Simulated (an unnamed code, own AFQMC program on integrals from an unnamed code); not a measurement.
# CH₄Ge (triplet): quantum Monte Carlo beside coupled cluster, cc-pVTZ

Aim: compute CH₄Ge (triplet) with auxiliary-field quantum Monte Carlo on the same integrals as coupled cluster, and set the energies side by side.

Program: unnamed code, Gaussian basis, and an in-house AFQMC program on its integrals; all values are calculated. Level of theory: cc-pVTZ, frozen cores. These are calculated values, not measurements.

The runs, in order: PBE (unrestricted); CCSD(T) on UHF; CCSD(T) on UHF; r2SCAN (unrestricted); PBE0 (unrestricted); B3LYP (unrestricted); CCSD(T) on UHF; wB97M-V (unrestricted); B2PLYP (unrestricted); Phaseless AFQMC, CISD trial on UHF; Phaseless AFQMC, single-determinant trial on UHF; Free-projection AFQMC, CISD trial on UHF.

## 1. The system

The geometry is a PBE0/def2-TZVP stationary point (not a proven minimum) of the parent state, kept for this charge and spin. No spin-orbit coupling is included. The filled d shell of Ge may be among the frozen orbitals whatever the setting's name suggests; the logs give the count.

6 atoms, charge 0, spin multiplicity 3.

Atoms are counted from 1 here; the program's logs count them from 0.

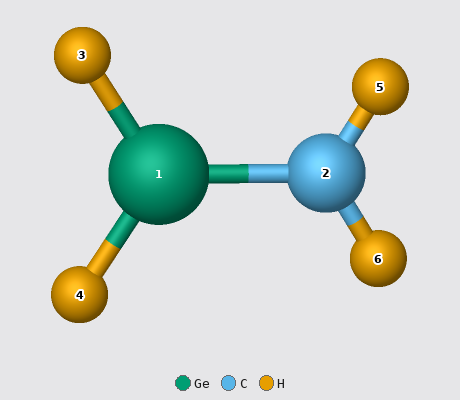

The geometry (germanium teal, carbon blue, hydrogen amber); atoms are numbered from 1 in the order of the file.

## 2. PBE (unrestricted)

The input, in.yaml:

```yaml
crystal:
  periodic: [false, false, false]
  atoms:
    - {symbol: Ge, position_ang: [0.000000, 0.000000, 0.273860]}
    - {symbol: C, position_ang: [0.000000, 0.000000, -1.494741]}
    - {symbol: H, position_ang: [0.000000, 1.285282, 1.096845]}
    - {symbol: H, position_ang: [0.000000, -1.285282, 1.096845]}
    - {symbol: H, position_ang: [0.000000, 0.923283, -2.059354]}
    - {symbol: H, position_ang: [0.000000, -0.923283, -2.059354]}
basis:
  gaussian: {orbitals: cc-pVTZ}
magnetization: {spin_polarized: true, initial_magnetization: 2}
hamiltonian: {xc: {name: PBE}}
output: {orbitals: {seedname: orbitals}}
```

Command:

```
> dft run in.yaml --threads 1 --pin off --events-out ev --progress --plain --max-ram 5632MiB --backend cpu
```

Log:

```text
Functional definition: PBE
  name "PBE"
  cite "Perdew, Burke & Ernzerhof, Phys. Rev. Lett. 77, 3865 (1996) doi:10.1103/PhysRevLett.77.3865"
  parent pbe
  parameter kappa = 0.804
  parameter beta = 0.06672455060314922
  exchange = pbe_x(kappa = kappa, mu = beta*pi^2/3)
  correlation = pbe_c(beta = beta)
761 factors; their error is unknown
mean field evaluation 1: about -57602.2063 eV, gradient 3.4e1 eV
mean field evaluation 2: about -57597.5690 eV, gradient 4.3e1 eV
mean field evaluation 4: about -57607.2542 eV, gradient 1.8e0 eV
mean field evaluation 8: about -57607.2581 eV, gradient 1.9e-2 eV
mean field evaluation 16: about -57607.2581 eV, gradient 1.3e-5 eV
mean field -57607.25810429 eV, -2117.0276877307 hartree, gradient 1.3e-5 eV, S^2 2.007165; 0 other end points of the search recorded, 0 dependent functions left out
reference -57607.25814171 eV, -2117.0276891057 hartree; 22, 20 occupied and 107, 109 virtual orbitals, 761 factors
Total energy: -57607.25814171 eV, -2117.0276891057 hartree
```

It took 2.3 s on 1 thread of AMD EPYC 7R13 (Zen 3), shared host; peak memory 2.1 GiB.

From the report: ⟨S²⟩ of the determinant 2.007 (pure triplet: 2.00).

## 3. CCSD(T) on UHF

in.yaml: that of step 2 with these lines changed.

```diff
@@ -12,3 +12,2 @@
 magnetization: {spin_polarized: true, initial_magnetization: 2}
-hamiltonian: {xc: {name: PBE}}
-output: {orbitals: {seedname: orbitals}}
+correlation: {method: ccsd_t, electrons: outside_noble_gas, hamiltonian_folder: ham}
```

Command:

```
> dft run in.yaml --threads 1 --pin off --events-out ev --progress --plain --max-ram 16896MiB --backend cuda --devices 0, --max-vram 18GiB
```

Log (excerpt; [...] marks lines left out):

```text
Functional definition: HF
  name "HF"
  cite "Fock, Z. Phys. 61, 126 (1930) doi:10.1007/BF01340294"
  parent pbe
[...]
752 factors; integrals over basis functions are off by at most 1.1e-3 eV
[...]
mean field -57565.35041317 eV, -2115.4876084882 hartree, gradient 4.3e-6 eV, S^2 2.029016; 4 other end points of the search recorded, 0 dependent functions left out
determinant -57565.35041317 eV, -2115.4876084882 hartree, with singles and doubles -57573.21099881 eV, -2115.7764796821 hartree
determinant -57562.10772507 eV, -2115.3684418982 hartree, with singles and doubles -57570.27928167 eV, -2115.6687410647 hartree
15 core orbitals not correlated: weight in the atoms' cores, before any rotation towards them, 0.998 or more for the frozen orbitals, at most 0.001 for the correlated occupied ones
reference -57565.35041317 eV, -2115.4876084882 hartree; 7, 5 occupied and 107, 109 virtual orbitals, 752 factors
second order -6.74937343 eV of doubles, -0.00000000 eV of singles
cycle   1  -7.70850273 eV  change   -6.2e-1 eV  update   2.0e-2
[...]
cycle   8  -7.72336384 eV  change   -3.8e-6 eV  update   6.3e-6
perturbative correction -0.24542296 eV, -0.0090191275 hartree
Total energy: -57573.31919998 eV, -2115.7804560018 hartree
```

Wall time 3.5 s (1 × NVIDIA H100 80GB HBM3 with 1 thread of AMD EPYC 7R13 (Zen 3), shared host); peak host memory 2.1 GiB.

From the report: ⟨S²⟩ of the determinant 2.029 (pure triplet: 2.00); correlation -7.9688 eV; T1 0.011; largest double amplitude 0.04.

This run also writes the integrals to the folder ham.

## 4. CCSD(T) on UHF

in.yaml: that of step 3 with these lines changed.

```diff
@@ -10,4 +10,4 @@
 basis:
-  gaussian: {orbitals: cc-pVTZ}
+  gaussian: {orbitals: def2-TZVPP}
 magnetization: {spin_polarized: true, initial_magnetization: 2}
-correlation: {method: ccsd_t, electrons: outside_noble_gas, hamiltonian_folder: ham}
+correlation: {method: ccsd_t, electrons: outside_noble_gas}
```

The command is unchanged.

Log (excerpt; [...] marks lines left out):

```text
Functional definition: HF
  name "HF"
  cite "Fock, Z. Phys. 61, 126 (1930) doi:10.1007/BF01340294"
  parent pbe
[...]
810 factors; integrals over basis functions are off by at most 1.4e-3 eV
[...]
mean field -57564.31460693 eV, -2115.4495433110 hartree, gradient 3.0e-6 eV, S^2 2.029493; 4 other end points of the search recorded, 0 dependent functions left out
determinant -57564.31460693 eV, -2115.4495433110 hartree, with singles and doubles -57572.16843349 eV, -2115.7381661135 hartree
determinant -57560.96691018 eV, -2115.3265177243 hartree, with singles and doubles -57569.12698061 eV, -2115.6263947818 hartree
15 core orbitals not correlated: weight in the atoms' cores, before any rotation towards them, 0.998 or more for the frozen orbitals, at most 0.001 for the correlated occupied ones
reference -57564.31460693 eV, -2115.4495433110 hartree; 7, 5 occupied and 113, 115 virtual orbitals, 810 factors
second order -6.73963986 eV of doubles, -0.00000000 eV of singles
cycle   1  -7.70063538 eV  change   -6.1e-1 eV  update   2.0e-2
[...]
cycle   8  -7.71551679 eV  change   -4.4e-6 eV  update   6.7e-6
perturbative correction -0.24441756 eV, -0.0089821798 hartree
Total energy: -57572.27454129 eV, -2115.7420655032 hartree
```

Wall time 2.5 s (1 × NVIDIA H100 80GB HBM3 with 1 thread of AMD EPYC 7R13 (Zen 3), shared host); peak host memory 2.1 GiB.

From the report: ⟨S²⟩ of the determinant 2.029 (pure triplet: 2.00); correlation -7.9599 eV; T1 0.011; largest double amplitude 0.03.

## 5. r2SCAN (unrestricted)

in.yaml: that of step 4 with these lines changed.

```diff
@@ -10,4 +10,4 @@
 basis:
-  gaussian: {orbitals: def2-TZVPP}
+  gaussian: {orbitals: cc-pVTZ}
 magnetization: {spin_polarized: true, initial_magnetization: 2}
-correlation: {method: ccsd_t, electrons: outside_noble_gas}
+hamiltonian: {xc: {name: r2SCAN}}
```

Command:

```
> dft run in.yaml --threads 1 --pin off --events-out ev --progress --plain --max-ram 5632MiB --backend cpu
```

Log:

```text
Functional definition: r2SCAN
  name "r2SCAN"
  cite "Furness, Kaplan, Ning, Perdew & Sun, J. Phys. Chem. Lett. 11, 8208 (2020) doi:10.1021/acs.jpclett.0c02405"
  cite "Furness, Kaplan, Ning, Perdew & Sun, J. Phys. Chem. Lett. 11, 9248 (2020) doi:10.1021/acs.jpclett.0c03077"
  parent r2scan
  parameter k0 = 0.174
  parameter k1 = 0.065
  parameter a1 = 4.9479
  exchange = r2scan_x(k0 = k0, k1 = k1, a1 = a1)
  correlation = r2scan_c
761 factors; their error is unknown
mean field evaluation 1: about -57612.9434 eV, gradient 2.9e1 eV
mean field evaluation 2: about -57611.3109 eV, gradient 3.3e1 eV
mean field evaluation 4: about -57616.8099 eV, gradient 9.5e-1 eV
mean field evaluation 8: about -57616.8102 eV, gradient 2.2e-2 eV
mean field evaluation 16: about -57616.8102 eV, gradient 2.9e-5 eV
mean field -57616.81023708 eV, -2117.3787221362 hartree, gradient 2.9e-5 eV, S^2 2.014283; 0 other end points of the search recorded, 0 dependent functions left out
reference -57616.81025060 eV, -2117.3787226330 hartree; 22, 20 occupied and 107, 109 virtual orbitals, 761 factors
Total energy: -57616.81025060 eV, -2117.3787226330 hartree
```

It took 5.5 s on 1 thread of AMD EPYC 7R13 (Zen 3), shared host; peak memory 2.1 GiB.

From the report: ⟨S²⟩ of the determinant 2.014 (pure triplet: 2.00).

## 6. PBE0 (unrestricted)

in.yaml: that of step 5 with these lines changed.

```diff
@@ -12,2 +12,3 @@
 magnetization: {spin_polarized: true, initial_magnetization: 2}
-hamiltonian: {xc: {name: r2SCAN}}
+hamiltonian: {xc: {name: PBE0}}
+output: {orbitals: {seedname: orbitals}}
```

Same command.

Log:

```text
Functional definition: PBE0
  name "PBE0"
  cite "Adamo & Barone, J. Chem. Phys. 110, 6158 (1999) doi:10.1063/1.478522"
  cite "Perdew, Burke & Ernzerhof, Phys. Rev. Lett. 77, 3865 (1996) doi:10.1103/PhysRevLett.77.3865"
  parent pbe
  parameter a = 0.25
  parameter kappa = 0.804
  parameter beta = 0.06672455060314922
  exchange = (1 - a)*pbe_x(kappa = kappa, mu = beta*pi^2/3) + a*exact_x
  correlation = pbe_c(beta = beta)
827 factors; their error is unknown
mean field evaluation 1: about -57606.1766 eV, gradient 2.5e1 eV
mean field evaluation 2: about -57606.0758 eV, gradient 2.4e1 eV
mean field evaluation 4: about -57608.8993 eV, gradient 4.8e-1 eV
mean field evaluation 8: about -57609.1039 eV, gradient 2.8e-1 eV
mean field evaluation 16: about -57609.1040 eV, gradient 4.6e-5 eV
mean field -57609.10403929 eV, -2117.0955245907 hartree, gradient 4.6e-5 eV, S^2 2.009836; 0 other end points of the search recorded, 0 dependent functions left out
reference -57609.10406747 eV, -2117.0955256263 hartree; 22, 20 occupied and 107, 109 virtual orbitals, 827 factors
Total energy: -57609.10406747 eV, -2117.0955256263 hartree
```

Run time: 3.3 s. Hardware: 1 thread of AMD EPYC 7R13 (Zen 3), shared host; peak memory 2.1 GiB.

From the report: ⟨S²⟩ of the determinant 2.010 (pure triplet: 2.00).

## 7. B3LYP (unrestricted)

in.yaml: that of step 6 with these lines changed.

```diff
@@ -12,3 +12,2 @@
 magnetization: {spin_polarized: true, initial_magnetization: 2}
-hamiltonian: {xc: {name: PBE0}}
-output: {orbitals: {seedname: orbitals}}
+hamiltonian: {xc: {name: B3LYP}}
```

The command is unchanged.

Log:

```text
Functional definition: B3LYP
  name "B3LYP"
  cite "Stephens, Devlin, Chabalowski & Frisch, J. Phys. Chem. 98, 11623 (1994) doi:10.1021/j100096a001"
  cite "Becke, Phys. Rev. A 38, 3098 (1988) doi:10.1103/PhysRevA.38.3098"
  cite "Lee, Yang & Parr, Phys. Rev. B 37, 785 (1988) doi:10.1103/PhysRevB.37.785"
  cite "Vosko, Wilk & Nusair, Can. J. Phys. 58, 1200 (1980) doi:10.1139/p80-159"
  parameter a0 = 0.2
  parameter ax = 0.72
  parameter ac = 0.81
  exchange = (1 - a0 - ax)*slater_x + ax*b88_x + a0*exact_x
  correlation = (1 - ac)*vwn_rpa_c + ac*lyp_c
818 factors; their error is unknown
mean field evaluation 1: about -57615.3498 eV, gradient 2.8e1 eV
mean field evaluation 2: about -57614.4352 eV, gradient 3.0e1 eV
mean field evaluation 4: about -57618.8349 eV, gradient 7.0e-1 eV
mean field evaluation 8: about -57618.9965 eV, gradient 3.5e-2 eV
mean field -57618.99649364 eV, -2117.4590655827 hartree, gradient 3.6e-5 eV, S^2 2.006961; 0 other end points of the search recorded, 0 dependent functions left out
reference -57618.99671413 eV, -2117.4590736856 hartree; 22, 20 occupied and 107, 109 virtual orbitals, 818 factors
Total energy: -57618.99671413 eV, -2117.4590736856 hartree
```

It took 3.1 s on 1 thread of AMD EPYC 7R13 (Zen 3), shared host; peak memory 2.1 GiB.

From the report: ⟨S²⟩ of the determinant 2.007 (pure triplet: 2.00).

## 8. CCSD(T) on UHF

in.yaml: that of step 7 with these lines changed.

```diff
@@ -10,4 +10,4 @@
 basis:
-  gaussian: {orbitals: cc-pVTZ}
+  gaussian: {orbitals: "def2-QZVPP.json"}
 magnetization: {spin_polarized: true, initial_magnetization: 2}
-hamiltonian: {xc: {name: B3LYP}}
+correlation: {method: ccsd_t, electrons: outside_noble_gas}
```

Command:

```
> dft run in.yaml --threads 1 --pin off --events-out ev --progress --plain --max-ram 16896MiB --backend cuda --devices 0, --max-vram 18GiB
```

Log (excerpt; [...] marks lines left out):

```text
Functional definition: HF
  name "HF"
  cite "Fock, Z. Phys. 61, 126 (1930) doi:10.1007/BF01340294"
  parent pbe
[...]
1649 factors; integrals over basis functions are off by at most 7.1e-4 eV
[...]
mean field -57565.54027836 eV, -2115.4945859053 hartree, gradient 2.0e-6 eV, S^2 2.029250; 3 other end points of the search recorded, 0 dependent functions left out
determinant -57565.54027836 eV, -2115.4945859053 hartree, with singles and doubles -57573.87497338 eV, -2115.8008802975 hartree
determinant -57562.44086858 eV, -2115.3806846967 hartree, with singles and doubles -57571.05715676 eV, -2115.6973274467 hartree
15 core orbitals not correlated: weight in the atoms' cores, before any rotation towards them, 0.998 or more for the frozen orbitals, at most 0.001 for the correlated occupied ones
reference -57565.54027836 eV, -2115.4945859053 hartree; 7, 5 occupied and 244, 246 virtual orbitals, 1649 factors
second order -7.20611365 eV of doubles, -0.00000000 eV of singles
cycle   1  -8.06634390 eV  change   -8.3e-1 eV  update   2.3e-2
[...]
cycle   8  -8.09173019 eV  change   -1.2e-6 eV  update   8.7e-6
perturbative correction -0.27439896 eV, -0.0100839758 hartree
Total energy: -57573.90640751 eV, -2115.8020354807 hartree
```

Wall time 10 s (1 × NVIDIA H100 80GB HBM3 with 1 thread of AMD EPYC 7R13 (Zen 3), shared host); peak host memory 2.1 GiB.

From the report: ⟨S²⟩ of the determinant 2.029 (pure triplet: 2.00); correlation -8.3661 eV; T1 0.012; largest double amplitude 0.03.

[end of part 1 of 2]
